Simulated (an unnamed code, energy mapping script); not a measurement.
# GdMg: energy mapping under PBE+U (6 eV), part 2 of 3

Aim: the exchange couplings of GdMg from the energies of a few collinear orders, and the ordering temperature that they give.

PBE with U = 6 eV on Gd f, ortho-atomic projectors; plane waves, U on orthogonalised atomic orbitals unless named otherwise, collinear spin, no spin–orbit coupling.

So far. Step 4 (Run 1 (parallel; cell A, 4 atoms)): The run ends ferromagnetic.

## Step 5: Compensated +− start in cell A (4 atoms)

This order reverses 6 of the 6 neighbours at 3.82 Å, 0 of the 12 neighbours at 5.41 Å and 8 of the 8 neighbours at 6.62 Å, counted for an average magnetic atom.

The input, input.yaml:

```yaml
crystal:
  lattice:
    - [-3.824, 0.0, -3.824]
    - [0.0, -3.824, -3.824]
    - [-3.824, -3.824, 0.0]
  atoms:
    - { symbol: Gd, position: [0.5, 0.5, 0.5], spin: 7.0 }
    - { symbol: Gd, position: [0.0, 0.0, 0.0], spin: -7.0 }
    - { symbol: Mg, position: [0.25, 0.25, 0.25] }
    - { symbol: Mg, position: [0.75, 0.75, 0.75] }
magnetization:
  spin_polarized: true
kpoints:
  mp_grid: { grid: [9, 9, 9] }
hamiltonian:
  xc: pbe
  hubbard:
    sites:
      - { species: Gd, l: f, u_eff: 6.0 }
      - { site: 0, l: f, u_eff: 6.0, starting_ns: [{ spin: up, occupation_matrix: gd1_major }, { spin: down, occupation_matrix: gd1_minor }] }
      - { site: 1, l: f, u_eff: 6.0, starting_ns: [{ spin: up, occupation_matrix: gd1_minor }, { spin: down, occupation_matrix: gd1_major }] }
    projectors: ortho-atomic
    occupation_matrices:
      gd1_major:
        matrix:
          - [0.999, 0.0, 0.0, 0.0, 0.0, 0.0, 0.0]
          - [0.0, 0.999, 0.0, 0.0, 0.0, 0.0, 0.0]
          - [0.0, 0.0, 0.999, 0.0, 0.0, 0.0, 0.0]
          - [0.0, 0.0, 0.0, 0.999, 0.0, 0.0, 0.0]
          - [0.0, 0.0, 0.0, 0.0, 0.999, 0.0, 0.0]
          - [0.0, 0.0, 0.0, 0.0, 0.0, 0.999, 0.0]
          - [0.0, 0.0, 0.0, 0.0, 0.0, 0.0, 0.999]
      gd1_minor:
        matrix:
          - [0.001, 0.0, 0.0, 0.0, 0.0, 0.0, 0.0]
          - [0.0, 0.001, 0.0, 0.0, 0.0, 0.0, 0.0]
          - [0.0, 0.0, 0.001, 0.0, 0.0, 0.0, 0.0]
          - [0.0, 0.0, 0.0, 0.002, 0.0, 0.0, 0.0]
          - [0.0, 0.0, 0.0, 0.0, 0.001, 0.0, 0.0]
          - [0.0, 0.0, 0.0, 0.0, 0.0, 0.001, 0.0]
          - [0.0, 0.0, 0.0, 0.0, 0.0, 0.0, 0.001]
scf:
  occupations: { method: fermi_dirac, width: 0.1 }
output:
  eigenvalues: true
  write_density: true
  write_potential: true
  elf: true
  volumetric_format: npy
```

The run is started by

```sh
$ dft run input.yaml --threads 4 --pin off --max-ram 8192MiB --backend cpu --events-out ev --progress --plain --runs-dir out
```

Numbers of over 12 decimals in the logs are rounded to 6 here.

The program printed:

```text
[...]
Crystal: 4 atoms, lattice volume = 111.837 Å³
Basis set: ecut = 420 eV, 2133 PW (Γ)
Bands: 42, of which v1, the nominal top of the filled ones, is band 28 counted from 1 (27 counted from 0)
Symmetry: 16 space group operations
k-points: 75 of 729
[...]
Starting moments: Σ|m| = 14 μB on 2 of 4 sites
[...]
SCF iter   1: F=—  HF=-22512.718974 eV  |F-HF|=—  |Δ(HF+E_count)|=         —  Δρ=3.62e-2 (↑3.62e-2 ↓3.62e-2)  dr2=2.09e0  dr2_m=8.43e-1  M=0.000 μB ∫|m|=14.510 μB  β_m=1.00  ethr=3.10e-3  ⟨swp⟩=6.0  Hψ=13233  notcnv=0  defer=6
[...]
SCF iter  12: F=-22512.187596 eV  HF=-22512.187596 eV  |F-HF|=9.92e-9  |Δ(HF+E_count)|=   2.26e-8  Δρ=1.84e-6 (↑1.84e-6 ↓1.84e-6)  dr2=2.40e-8  dr2_m=8.72e-11  M=0.000 μB ∫|m|=14.826 μB  ethr=1.79e-10  ⟨swp⟩=8.3  Hψ=8953  notcnv=0
SCF 1 converged in 12 iterations: F = -22512.187596 eV  dr2 = 2.40e-8
[...]
SCF converged after 12 iterations
Magnetization: 0.0000 μB (28.0000 up, 28.0000 down)
Absolute magnetization: 14.8261 μB (∫|ρ↑−ρ↓|, with the PAW one-centre terms)
[...]
Per-site moments (μB) at R_I (Å): [(7.231635, 1.366068), (-7.231635, 1.366068), (1.5323197124146764e-18, 1.366068), (-1.5323197124148145e-18, 1.366068)]
Free energy (F): -22512.187596 eV
[...]
Internal energy: -22512.045353 eV  (E = F + TS)
E sigma→0 (E₀):  -22512.116474 eV
Entropy (-TS):   -0.142243 eV (-35.561 meV/atom)
Fermi energy:    9.473877 eV
[...]
--- Specified on-site occupations, and those of the state reported ---
  electrons in the specified blocks: 14.0020 specified, 14.0059 found
[...]
--- Band table (eV; the first three rows and the last of 150) ---
  k-point 0 ↑: bands = [... 24 lower, 8.0896, 8.0896, 8.0896, 9.0899, 9.0899, 11.0777, 12.2319, 12.2319, ... 10 higher]
  k-point 1 ↑: bands = [... 24 lower, 7.9197, 8.1736, 8.1736, 9.1276, 9.1276, 11.3775, 12.0959, 12.1956, ... 10 higher]
  k-point 2 ↑: bands = [... 24 lower, 7.5348, 8.4151, 8.4151, 9.2336, 9.2336, 11.3397, 11.8229, 11.9421, ... 10 higher]
  k-point 74 ↓: bands = [... 24 lower, 6.7736, 6.8803, 8.6406, 9.6652, 9.9343, 9.9831, 10.6391, 10.8316, ... 10 higher]
Occupation matrices written to <dir>
```

The job ended after 8.7 s (4 threads of Arm Neoverse V1, shared host; peak memory 0.84 GiB).

Spin moment in the sphere by atom:

```
atom  spin moment in the sphere (μB)
 Gd1                            7.23
 Gd2                           -7.23
 Mg3                            0.00
 Mg4                            0.00
```

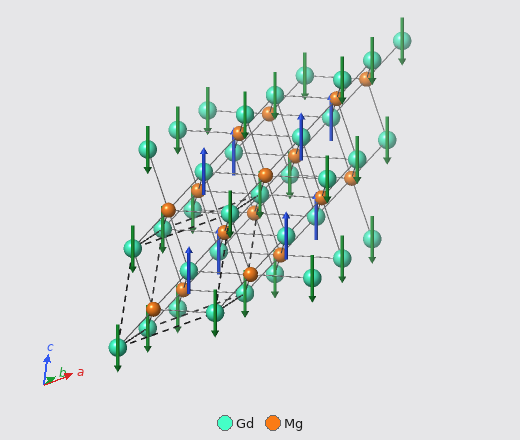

Spin moment in the sphere as arrows, the longest 7.23 μB. Up and down stand for the sign. Arrows give size and sign along the axis of quantisation, drawn up and down the page. The two directions have two colours. 2×2×2 cells are drawn. Some periodic images of atoms are drawn too.

The run ends antiferromagnetic, 50.37 meV a magnetic atom above the parallel order of its cell (energies taken at zero occupation width, not the printed F).

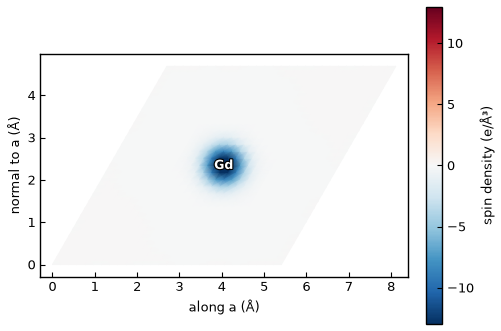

Spin density in the ac plane at fractional y = 0.000, with atoms of Gd within 0.2 Å of it. The map starts off the cell's origin, so that atoms lie inside it.

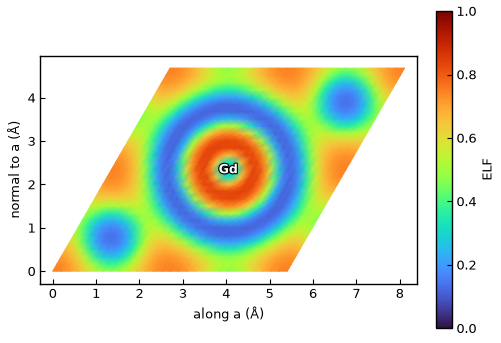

ELF in the ac plane at fractional y = 0.000, with atoms of Gd within 0.2 Å of it. It is the smooth field of the valence electrons, not physical close to the nuclei. The map starts off the cell's origin, so that atoms lie inside it.

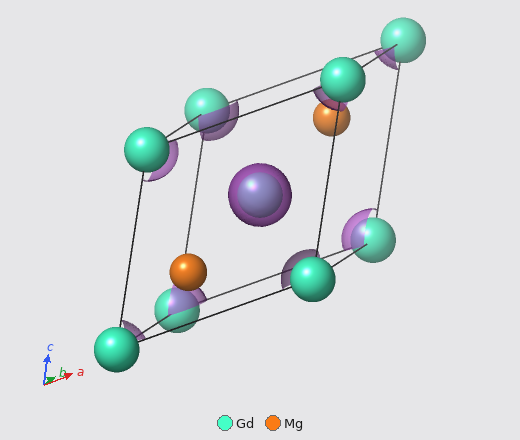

Surface of ELF = 0.76.

## Step 6: A changed input

The input is changed once more, to see how this run answers a poor choice.

input.yaml, as its differences from that of step 5:

```diff
@@ -6,3 +6,3 @@
   atoms:
-    - { symbol: Gd, position: [0.5, 0.5, 0.5], spin: 7.0 }
+    - { symbol: GDx, position: [0.5, 0.5, 0.5], spin: 7.0 }
     - { symbol: Gd, position: [0.0, 0.0, 0.0], spin: -7.0 }
@@ -43,7 +43,4 @@
   occupations: { method: fermi_dirac, width: 0.1 }
+  max_iter: 60
 output:
   eigenvalues: true
-  write_density: true
-  write_potential: true
-  elf: true
-  volumetric_format: npy
```

The program printed:

```text
Error: YAML parse error: error: line 7 column 17: `GDx` is not an element symbol (H … Og, case-exact)
 --> <input>:7:17
  |
5 |     - [-3.824, -3.824, 0.0]
6 |   atoms:
7 |     - { symbol: GDx, position: [0.5, 0.5, 0.5], spin: 7.0 }
  |                 ^ `GDx` is not an element symbol (H … Og, case-exact)
8 |     - { symbol: Gd, position: [0.0, 0.0, 0.0], spin: -7.0 }
9 |     - { symbol: Mg, position: [0.25, 0.25, 0.25] }
  |
```

It took 0.02 s on 4 threads; peak memory 0.02 GiB.

The input was rejected at the start.

The program's message: “Error: YAML parse error: error: line 7 column 17: `GDx` is not an element symbol (H … Og, case-exact)”

The change that led to it: crystal.atoms[0].symbol = "GDx".

## Step 7: Order 3: parallel, cell B of 4 atoms

The parallel order again, as the reference for this cell.

This run holds the same structure in another cell (a 5.408 → 3.824 Å, b 5.408 → 3.824 Å, c 5.408 → 7.648 Å, α 60.0 → 90.0°, β 60.0 → 90.0°, γ 60.0 → 90.0°).

The input, input.yaml:

```yaml
crystal:
  lattice:
    - [3.824, 0.0, 0.0]
    - [0.0, 3.824, 0.0]
    - [0.0, 0.0, 7.648]
  atoms:
    - { symbol: Gd, position: [0.0, 0.0, 0.0], spin: 7.0 }
    - { symbol: Gd, position: [0.0, 0.0, 0.5], spin: 7.0 }
    - { symbol: Mg, position: [0.5, 0.5, 0.25] }
    - { symbol: Mg, position: [0.5, 0.5, 0.75] }
magnetization:
  spin_polarized: true
kpoints:
  mp_grid: { grid: [10, 10, 5] }
hamiltonian:
  xc: pbe
  hubbard:
    sites:
      - { species: Gd, l: f, u_eff: 6.0 }
      - { site: 0, l: f, u_eff: 6.0, starting_ns: [{ spin: up, occupation_matrix: gd1_major }, { spin: down, occupation_matrix: gd1_minor }] }
      - { site: 1, l: f, u_eff: 6.0, starting_ns: [{ spin: up, occupation_matrix: gd1_major }, { spin: down, occupation_matrix: gd1_minor }] }
    projectors: ortho-atomic
    occupation_matrices:
      gd1_major:
        matrix:
          - [0.999, 0.0, 0.0, 0.0, 0.0, 0.0, 0.0]
          - [0.0, 0.999, 0.0, 0.0, 0.0, 0.0, 0.0]
          - [0.0, 0.0, 0.999, 0.0, 0.0, 0.0, 0.0]
          - [0.0, 0.0, 0.0, 0.999, 0.0, 0.0, 0.0]
          - [0.0, 0.0, 0.0, 0.0, 0.999, 0.0, 0.0]
          - [0.0, 0.0, 0.0, 0.0, 0.0, 0.999, 0.0]
          - [0.0, 0.0, 0.0, 0.0, 0.0, 0.0, 0.999]
      gd1_minor:
        matrix:
          - [0.001, 0.0, 0.0, 0.0, 0.0, 0.0, 0.0]
          - [0.0, 0.001, 0.0, 0.0, 0.0, 0.0, 0.0]
          - [0.0, 0.0, 0.001, 0.0, 0.0, 0.0, 0.0]
          - [0.0, 0.0, 0.0, 0.002, 0.0, 0.0, 0.0]
          - [0.0, 0.0, 0.0, 0.0, 0.001, 0.0, 0.0]
          - [0.0, 0.0, 0.0, 0.0, 0.0, 0.001, 0.0]
          - [0.0, 0.0, 0.0, 0.0, 0.0, 0.0, 0.001]
scf:
  occupations: { method: fermi_dirac, width: 0.1 }
output:
  eigenvalues: true
```

The program printed:

```text
[...]
Crystal: 4 atoms, lattice volume = 111.837 Å³
Basis set: ecut = 420 eV, 2153 PW (Γ)
Bands: 42, of which v1, the nominal top of the filled ones, is band 28 counted from 1 (27 counted from 0)
Symmetry: 32 space group operations
[...]
k-points: 63 of 500
[...]
Starting moments: Σ|m| = 14 μB on 2 of 4 sites
[...]
k-point 0 ↑: bands = [... 24 lower, 1.0211, 1.0211, 1.0282, 1.0374, 1.0493, 1.0493, 3.6328, 6.1758, ... 10 higher]
  k-point 1 ↑: bands = [... 24 lower, 1.0230, 1.0230, 1.0291, 1.0365, 1.0462, 1.0462, 3.7651, 5.5050, ... 10 higher]
  k-point 2 ↑: bands = [... 24 lower, 1.0292, 1.0292, 1.0314, 1.0342, 1.0384, 1.0384, 4.1484, 4.7465, ... 10 higher]
  k-point 62 ↓: bands = [... 24 lower, 11.8277, 12.1460, 12.2977, 12.2977, 12.3109, 12.3109, 12.3816, 12.3816, ... 10 higher]
Occupation matrices written to <dir>
[key lines of the parts left out:]
SCF converged after 12 iterations
Magnetization: 15.5824 μB (35.7912 up, 20.2088 down)
Free energy (F): -22512.271518 eV
Fermi energy:    9.492735 eV
```

Wall time 13 s (4 threads); peak memory 0.77 GiB; 48 s of CPU time.

The run ends ferromagnetic. For each magnetic atom its energy differs from the parallel run of the first cell by -1.11 meV, an error that one common reference would have brought in.

## Step 8: Order 4: compensated +−, cell B of 4 atoms

This order reverses 2 of the 6 neighbours at 3.82 Å, 8 of the 12 neighbours at 5.41 Å and 8 of the 8 neighbours at 6.62 Å, counted for an average magnetic atom.

input.yaml, as its differences from that of step 7:

```diff
@@ -7,3 +7,3 @@
     - { symbol: Gd, position: [0.0, 0.0, 0.0], spin: 7.0 }
-    - { symbol: Gd, position: [0.0, 0.0, 0.5], spin: 7.0 }
+    - { symbol: Gd, position: [0.0, 0.0, 0.5], spin: -7.0 }
     - { symbol: Mg, position: [0.5, 0.5, 0.25] }
@@ -20,3 +20,3 @@
       - { site: 0, l: f, u_eff: 6.0, starting_ns: [{ spin: up, occupation_matrix: gd1_major }, { spin: down, occupation_matrix: gd1_minor }] }
-      - { site: 1, l: f, u_eff: 6.0, starting_ns: [{ spin: up, occupation_matrix: gd1_major }, { spin: down, occupation_matrix: gd1_minor }] }
+      - { site: 1, l: f, u_eff: 6.0, starting_ns: [{ spin: up, occupation_matrix: gd1_minor }, { spin: down, occupation_matrix: gd1_major }] }
     projectors: ortho-atomic
```

The program printed:

```text
[...]
Crystal: 4 atoms, lattice volume = 111.837 Å³
Basis set: ecut = 420 eV, 2153 PW (Γ)
Bands: 42, of which v1, the nominal top of the filled ones, is band 28 counted from 1 (27 counted from 0)
Symmetry: 16 space group operations
[...]
k-points: 63 of 500
[...]
Starting moments: Σ|m| = 14 μB on 2 of 4 sites
[...]
k-point 1 ↑: bands = [... 24 lower, 5.7906, 7.6585, 8.8752, 9.1293, 10.2396, 10.9981, 10.9981, 12.2261, ... 10 higher]
  k-point 2 ↑: bands = [... 24 lower, 5.0471, 8.4680, 8.9211, 9.0442, 10.1351, 11.2240, 11.2240, 12.1192, ... 10 higher]
  k-point 62 ↓: bands = [... 24 lower, 7.5680, 8.4440, 8.4440, 8.9876, 8.9876, 9.8577, 11.0317, 11.9351, ... 10 higher]
Occupation matrices written to <dir>
[key lines of the parts left out:]
SCF converged after 12 iterations
Magnetization: 0.0000 μB (28.0000 up, 28.0000 down)
Free energy (F): -22512.270051 eV
Fermi energy:    9.471074 eV
```

Elapsed: 6.8 s, on 4 threads; peak memory 0.75 GiB; 26 s of CPU time.

The run ends antiferromagnetic, 7.49 meV a magnetic atom above the parallel order of its cell (energies taken at zero occupation width, not the printed F).

## Step 9: Run 5 (parallel; cell C, 4 atoms)

A new cell needs its own zero of energy.

This run holds the same structure in another cell (b 3.824 → 5.408 Å, c 7.648 → 5.408 Å).

input.yaml, as its differences from that of step 8:

```diff
@@ -2,10 +2,10 @@
   lattice:
-    - [3.824, 0.0, 0.0]
-    - [0.0, 3.824, 0.0]
-    - [0.0, 0.0, 7.648]
+    - [-3.824, 0.0, 0.0]
+    - [0.0, 3.824, 3.824]
+    - [0.0, 3.824, -3.824]
   atoms:
     - { symbol: Gd, position: [0.0, 0.0, 0.0], spin: 7.0 }
-    - { symbol: Gd, position: [0.0, 0.0, 0.5], spin: -7.0 }
-    - { symbol: Mg, position: [0.5, 0.5, 0.25] }
-    - { symbol: Mg, position: [0.5, 0.5, 0.75] }
+    - { symbol: Gd, position: [0.0, 0.5, 0.5], spin: 7.0 }
+    - { symbol: Mg, position: [0.5, 0.5, 0.0] }
+    - { symbol: Mg, position: [0.5, 0.0, 0.5] }
 magnetization:
@@ -13,3 +13,3 @@
 kpoints:
-  mp_grid: { grid: [10, 10, 5] }
+  mp_grid: { grid: [10, 7, 7] }
 hamiltonian:
@@ -20,3 +20,3 @@
       - { site: 0, l: f, u_eff: 6.0, starting_ns: [{ spin: up, occupation_matrix: gd1_major }, { spin: down, occupation_matrix: gd1_minor }] }
-      - { site: 1, l: f, u_eff: 6.0, starting_ns: [{ spin: up, occupation_matrix: gd1_minor }, { spin: down, occupation_matrix: gd1_major }] }
+      - { site: 1, l: f, u_eff: 6.0, starting_ns: [{ spin: up, occupation_matrix: gd1_major }, { spin: down, occupation_matrix: gd1_minor }] }
     projectors: ortho-atomic
```

The program printed:

```text
[...]
Crystal: 4 atoms, lattice volume = 111.837 Å³
Basis set: ecut = 420 eV, 2137 PW (Γ)
Bands: 42, of which v1, the nominal top of the filled ones, is band 28 counted from 1 (27 counted from 0)
Symmetry: 16 space group operations
k-points: 96 of 490
[...]
Starting moments: Σ|m| = 14 μB on 2 of 4 sites
[...]
k-point 0 ↑: bands = [... 24 lower, 1.0215, 1.0227, 1.0227, 1.0375, 1.0468, 1.0519, 3.6324, 6.5859, ... 10 higher]
  k-point 1 ↑: bands = [... 24 lower, 1.0210, 1.0225, 1.0230, 1.0366, 1.0449, 1.0506, 3.7677, 6.5795, ... 10 higher]
  k-point 2 ↑: bands = [... 24 lower, 1.0204, 1.0219, 1.0275, 1.0340, 1.0397, 1.0466, 4.1612, 6.2630, ... 10 higher]
  k-point 95 ↓: bands = [... 24 lower, 12.0467, 12.1462, 12.2093, 12.2096, 12.2577, 12.2851, 12.2918, 12.3000, ... 10 higher]
Occupation matrices written to <dir>
[key lines of the parts left out:]
SCF converged after 12 iterations
Magnetization: 15.5844 μB (35.7922 up, 20.2078 down)
Free energy (F): -22512.270948 eV
Fermi energy:    9.493403 eV
```

Run time: 19 s. Hardware: 4 threads; peak memory 0.97 GiB; 73 s of CPU time.

The run ends ferromagnetic. For each magnetic atom its energy differs from the parallel run of the first cell by -0.77 meV, an error that one common reference would have brought in.

## Step 10: Order 6: compensated +−, cell C of 4 atoms

This order reverses 4 of the 6 neighbours at 3.82 Å, 8 of the 12 neighbours at 5.41 Å and 0 of the 8 neighbours at 6.62 Å, counted for an average magnetic atom.

input.yaml, as its differences from that of step 9:

```diff
@@ -7,3 +7,3 @@
     - { symbol: Gd, position: [0.0, 0.0, 0.0], spin: 7.0 }
-    - { symbol: Gd, position: [0.0, 0.5, 0.5], spin: 7.0 }
+    - { symbol: Gd, position: [0.0, 0.5, 0.5], spin: -7.0 }
     - { symbol: Mg, position: [0.5, 0.5, 0.0] }
@@ -20,3 +20,3 @@
       - { site: 0, l: f, u_eff: 6.0, starting_ns: [{ spin: up, occupation_matrix: gd1_major }, { spin: down, occupation_matrix: gd1_minor }] }
-      - { site: 1, l: f, u_eff: 6.0, starting_ns: [{ spin: up, occupation_matrix: gd1_major }, { spin: down, occupation_matrix: gd1_minor }] }
+      - { site: 1, l: f, u_eff: 6.0, starting_ns: [{ spin: up, occupation_matrix: gd1_minor }, { spin: down, occupation_matrix: gd1_major }] }
     projectors: ortho-atomic
```

The program printed:

```text
[...]
Crystal: 4 atoms, lattice volume = 111.837 Å³
Basis set: ecut = 420 eV, 2137 PW (Γ)
Bands: 42, of which v1, the nominal top of the filled ones, is band 28 counted from 1 (27 counted from 0)
Symmetry: 8 space group operations
k-points: 96 of 490
[...]
Starting moments: Σ|m| = 14 μB on 2 of 4 sites
[...]
k-point 0 ↑: bands = [... 24 lower, 6.7714, 8.6084, 9.1006, 9.5935, 9.6761, 9.6761, 11.4732, 11.4732, ... 10 higher]
  k-point 1 ↑: bands = [... 24 lower, 6.7677, 8.3665, 9.1308, 9.2928, 9.6547, 10.2272, 11.4391, 11.5153, ... 10 higher]
  k-point 2 ↑: bands = [... 24 lower, 6.4831, 8.1820, 9.2142, 9.3235, 9.5911, 10.5731, 11.3708, 11.6213, ... 10 higher]
  k-point 95 ↓: bands = [... 24 lower, 6.8009, 8.6673, 9.1108, 9.2691, 9.5484, 9.9267, 10.0198, 11.2917, ... 10 higher]
Occupation matrices written to <dir>
[key lines of the parts left out:]
SCF converged after 13 iterations
Magnetization: 0.0000 μB (28.0000 up, 28.0000 down)
Free energy (F): -22512.253288 eV
Fermi energy:    9.483930 eV
```

The job ended after 11 s (4 threads; peak memory 0.94 GiB; 43 s of CPU time).

The run ends antiferromagnetic, 18.47 meV a magnetic atom above the parallel order of its cell (energies taken at zero occupation width, not the printed F).

## Step 11: Parallel start in cell D (6 atoms)

A new cell needs its own zero of energy.

input.yaml, as its differences from that of step 10:

```diff
@@ -4,8 +4,10 @@
     - [0.0, 3.824, 3.824]
-    - [0.0, 3.824, -3.824]
+    - [0.0, 3.824, -7.648]
   atoms:
     - { symbol: Gd, position: [0.0, 0.0, 0.0], spin: 7.0 }
-    - { symbol: Gd, position: [0.0, 0.5, 0.5], spin: -7.0 }
+    - { symbol: Gd, position: [0.0, 0.333333333, 0.666666667], spin: 7.0 }
+    - { symbol: Gd, position: [0.0, 0.666666667, 0.333333333], spin: 7.0 }
     - { symbol: Mg, position: [0.5, 0.5, 0.0] }
-    - { symbol: Mg, position: [0.5, 0.0, 0.5] }
+    - { symbol: Mg, position: [0.5, 0.833333333, 0.666666667] }
+    - { symbol: Mg, position: [0.5, 0.166666667, 0.333333333] }
 magnetization:
@@ -13,3 +15,3 @@
 kpoints:
-  mp_grid: { grid: [10, 7, 7] }
+  mp_grid: { grid: [10, 8, 8] }
 hamiltonian:
@@ -20,3 +22,4 @@
       - { site: 0, l: f, u_eff: 6.0, starting_ns: [{ spin: up, occupation_matrix: gd1_major }, { spin: down, occupation_matrix: gd1_minor }] }
-      - { site: 1, l: f, u_eff: 6.0, starting_ns: [{ spin: up, occupation_matrix: gd1_minor }, { spin: down, occupation_matrix: gd1_major }] }
+      - { site: 1, l: f, u_eff: 6.0, starting_ns: [{ spin: up, occupation_matrix: gd1_major }, { spin: down, occupation_matrix: gd1_minor }] }
+      - { site: 2, l: f, u_eff: 6.0, starting_ns: [{ spin: up, occupation_matrix: gd1_major }, { spin: down, occupation_matrix: gd1_minor }] }
     projectors: ortho-atomic
```

The program printed:

```text
[...]
Crystal: 6 atoms, lattice volume = 167.755 Å³
Basis set: ecut = 420 eV, 3235 PW (Γ)
Bands: 63, of which v1, the nominal top of the filled ones, is band 42 counted from 1 (41 counted from 0)
Symmetry: 12 space group operations
k-points: 204 of 640
[...]
Starting moments: Σ|m| = 21 μB on 3 of 6 sites
[...]
k-point 0 ↑: bands = [... 38 lower, 1.0219, 1.0219, 1.0376, 1.0376, 1.0376, 1.0450, 1.0450, 3.6331, ... 17 higher]
  k-point 1 ↑: bands = [... 38 lower, 1.0222, 1.0247, 1.0331, 1.0373, 1.0414, 1.0415, 1.0480, 3.6793, ... 17 higher]
  k-point 2 ↑: bands = [... 38 lower, 1.0238, 1.0275, 1.0284, 1.0364, 1.0377, 1.0444, 1.0503, 3.8167, ... 17 higher]
  k-point 203 ↓: bands = [... 38 lower, 12.1029, 12.1030, 12.1674, 12.1674, 12.2690, 12.2910, 12.2910, 12.3006, ... 17 higher]
Occupation matrices written to <dir>
[key lines of the parts left out:]
SCF converged after 13 iterations
Magnetization: 23.3676 μB (53.6838 up, 30.3162 down)
Free energy (F): -33768.405641 eV
Fermi energy:    9.492375 eV
```

The job ended after 2 min (4 threads; peak memory 3.2 GiB; 7.8 min of CPU time).

The run ends ferromagnetic. For each magnetic atom its energy differs from the parallel run of the first cell by -0.09 meV, an error that one common reference would have brought in.

(Continued in part 3 of 3.)

[Logs and program files are shortened in this print: banners, set-up blocks, solver, clock and traceback lines can be left out without a mark of their own.]

[Logs are printed without paths, hosts, clocks, repeated set-up lines and the standing remarks that a program may print on its own settings, such as how far it seeks lower states.]

[Hosts, paths, dates, database ids (printed as entryN), source tags and the programs' standing remarks are cut or masked in the printed files.]

[Where a cell is said to come from a database of computed structures, the database is the Materials Project.]
